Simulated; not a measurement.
**C₂H₅NSi: a few dozen steps of dynamics**

Aim: follow C₂H₅NSi for 30 steps at constant energy (500 K) and see how far bonds stretch and how energy moves between motion and potential.

Computed with an electronic-structure code, Gaussian basis. Level: revPBE/6-31G*.

### Step 1. The geometry

The structure was relaxed beforehand with PBE0-D4/def2-TZVP.

SMILES `C1=C[SiH2]N1`, 9 atoms, charge 0, spin multiplicity 1.

Atoms are counted from 1 here; the program's logs count them from 0.

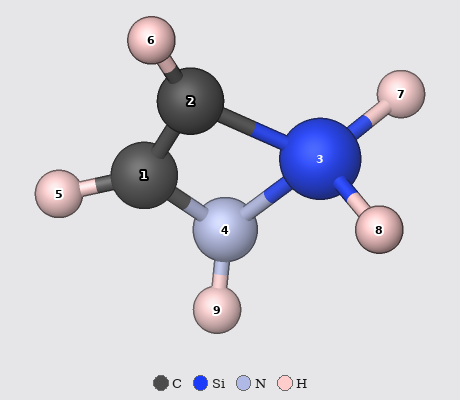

The structure; carbon dark grey, silicon blue, nitrogen light blue, hydrogen pink; atoms are numbered from 1 in the order of the file.

### Step 2. The run

Contents of in.yaml:

```yaml
crystal:
  periodic: [false, false, false]
  atoms:
    - {symbol: C, position_ang: [-0.514648, 0.890238, -0.358949]}
    - {symbol: C, position_ang: [0.773490, 0.906186, 0.050203]}
    - {symbol: Si, position_ang: [0.586057, -0.905423, 0.277417]}
    - {symbol: N, position_ang: [-0.963464, -0.442645, -0.454470]}
    - {symbol: H, position_ang: [-1.168221, 1.718492, -0.631674]}
    - {symbol: H, position_ang: [1.443325, 1.746520, 0.111608]}
    - {symbol: H, position_ang: [1.381098, -1.881693, -0.512568]}
    - {symbol: H, position_ang: [0.455674, -1.420866, 1.666230]}
    - {symbol: H, position_ang: [-1.904912, -0.657009, -0.165095]}
basis:
  gaussian: {orbitals: "6-31G*"}
hamiltonian: {xc: {name: revPBE}}
md: {timestep: 2 fs, n_steps: 30, ensemble: nve, temperature: 500, initial_velocities: maxwell_boltzmann, seed: 987}
```

Command:

```bash
$ dft run in.yaml --threads 2 --pin off --events-out ev --progress --plain --max-ram 4352MiB
```

What it wrote, cut to the lines that bear on the results:

```text
Functional definition: revPBE
  name "revPBE"
  cite "Zhang & Yang, Phys. Rev. Lett. 80, 890 (1998) doi:10.1103/PhysRevLett.80.890"
  cite "Perdew, Burke & Ernzerhof, Phys. Rev. Lett. 77, 3865 (1996) doi:10.1103/PhysRevLett.77.3865"
[...]
932 factors; their error is unknown
[...]
mean field -11518.61807867 eV, -423.3014067913 hartree, gradient 2.4e-5 eV, S^2 0.000000; 0 other end points of the search recorded, 0 dependent functions left out
[...]
reference -11518.61811477 eV, -423.3014081179 hartree; 19, 19 occupied and 55, 55 virtual orbitals, 932 factors
md step     0: t =     0.00 fs  T =   500.0 K  F+E_penalty+E_count = -11518.61807867 eV  E_kin = 0.452410 eV  conserved = -11518.16566867 eV  (27 SCF iters)
[...]
md step     7: t =    14.00 fs  T =   191.4 K  F+E_penalty+E_count = -11518.31455979 eV  E_kin = 0.173220 eV  conserved = -11518.14133936 eV  (31 SCF iters)
[...]
md step    14: t =    28.00 fs  T =   364.6 K  F+E_penalty+E_count = -11518.47473408 eV  E_kin = 0.329862 eV  conserved = -11518.14487240 eV  (31 SCF iters)
[...]
md step    21: t =    42.00 fs  T =   171.2 K  F+E_penalty+E_count = -11518.28915534 eV  E_kin = 0.154911 eV  conserved = -11518.13424427 eV  (31 SCF iters)
[...]
md step    28: t =    56.00 fs  T =   314.6 K  F+E_penalty+E_count = -11518.42413131 eV  E_kin = 0.284677 eV  conserved = -11518.13945471 eV  (31 SCF iters)
[...]
md step    29: t =    58.00 fs  T =   320.2 K  F+E_penalty+E_count = -11518.44813815 eV  E_kin = 0.289713 eV  conserved = -11518.15842475 eV  (32 SCF iters)
[...]
md step    30: t =    60.00 fs  T =   229.2 K  F+E_penalty+E_count = -11518.34559911 eV  E_kin = 0.207421 eV  conserved = -11518.13817812 eV  (29 SCF iters)
Total energy: -11518.34563587 eV, -423.2913947031 hartree
Atom 0 at    -0.500897     0.879128    -0.380300 Å, force    -1.448245     0.884775    -0.171858 eV/Å
Atom 1 at     0.767958     0.947929     0.054068 Å, force     2.113209     0.261951     0.712521 eV/Å
Atom 2 at     0.602913    -0.930584     0.271472 Å, force    -0.370211     0.618663     0.266100 eV/Å
Atom 3 at    -0.989443    -0.404985    -0.418003 Å, force    -0.299153    -2.523490    -0.140978 eV/Å
Atom 4 at    -1.145565     1.667427    -0.703060 Å, force    -0.683733     1.133675    -0.233481 eV/Å
Atom 5 at     1.377775     1.873557     0.260624 Å, force    -0.530259    -1.174875    -0.448345 eV/Å
Atom 6 at     1.225084    -2.029844    -0.518687 Å, force     0.318904    -0.019763    -0.202297 eV/Å
Atom 7 at     0.502596    -1.411867     1.678004 Å, force     0.010327    -0.152557     0.259061 eV/Å
Atom 8 at    -1.959505    -0.781126    -0.381125 Å, force     0.889162     0.971620    -0.040723 eV/Å
Dipole moment:    -0.240839    -0.059037     0.027668 e Å
```

It took 58 s on 2 threads of Arm Neoverse N1, shared host.

### Step 3. Frames and traces

One row in 2; energies are counted from the first frame:

```csv
time (fs),T (K),potential (meV),conserved (meV),Si3–N4 (Å)
0.0,500,0.0,0.00,1.775
4.0,382,128.6,22.00,1.806
8.0,226,280.4,32.89,1.845
12.0,223,269.1,18.80,1.879
16.0,180,303.2,13.91,1.897
20.0,233,261.2,19.80,1.896
24.0,359,151.0,23.08,1.876
28.0,365,143.3,20.80,1.857
32.0,294,210.6,23.85,1.834
36.0,332,162.7,10.25,1.812
40.0,223,269.7,19.45,1.786
44.0,210,274.5,11.75,1.762
48.0,220,261.2,7.46,1.750
52.0,269,230.7,21.68,1.753
56.0,315,193.9,26.21,1.783
60.0,229,272.5,27.49,1.813
```

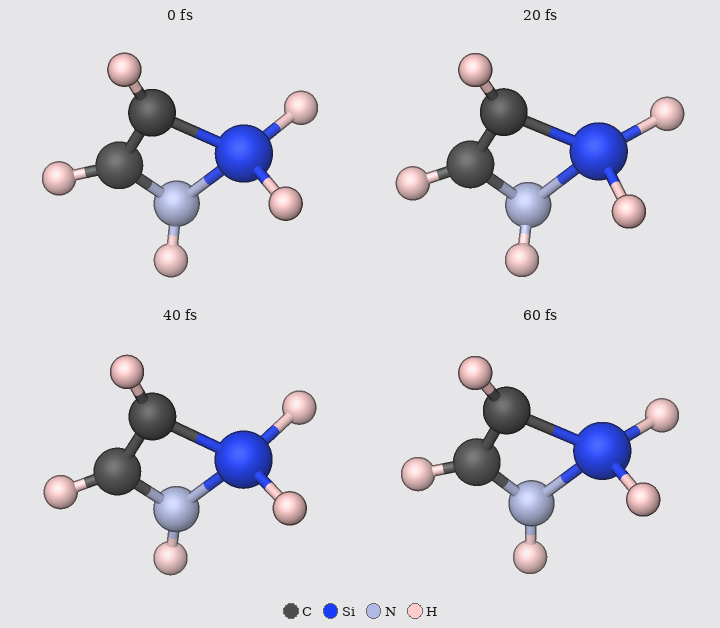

Four frames; sticks are those of the first frame.

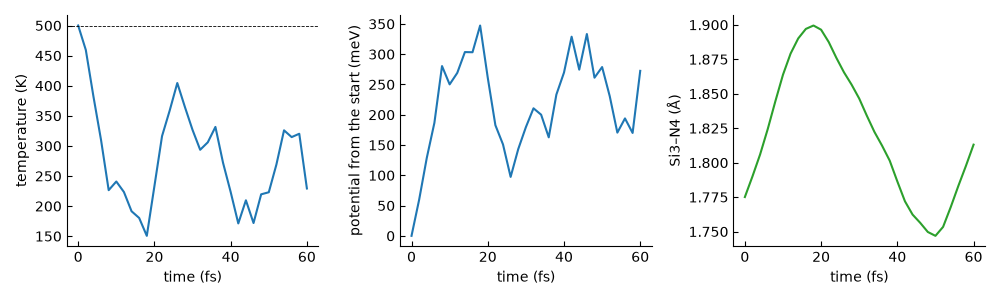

Temperature (the set value dashed), potential energy and the bond that swings most.

Positions (Å) and forces (eV/Å) at 60.0 fs:

```xyz
9

C    -0.501    0.879   -0.380   -1.448    0.885   -0.172
C     0.768    0.948    0.054    2.113    0.262    0.713
Si    0.603   -0.931    0.271   -0.370    0.619    0.266
N    -0.989   -0.405   -0.418   -0.299   -2.523   -0.141
H    -1.146    1.667   -0.703   -0.684    1.134   -0.233
H     1.378    1.874    0.261   -0.530   -1.175   -0.448
H     1.225   -2.030   -0.519    0.319   -0.020   -0.202
H     0.503   -1.412    1.678    0.010   -0.153    0.259
H    -1.960   -0.781   -0.381    0.889    0.972   -0.041
```

### Step 4. Outcome

```
                              quantity                          value
                                length             30 steps of 2.0 fs
     temperature, first and last frame                     500, 229 K
              temperature, second half  mean 263 K, from 171 to 332 K
                swing of the potential                        347 meV
largest change of the conserved energy                      36.45 meV
                       range of Si3–N4               1.747 to 1.900 Å
```

**Reading.** From 500 K at the start the temperature swings between 151 and 500 K: with 9 atoms there is no steady value. The conserved energy moves by 36.45 meV, 10.5 % of the potential's swing: the step is long for the fastest motion. Si3–N4 swings most, by 0.15 Å; no bond breaks. A run of 60 fs gives no averages.
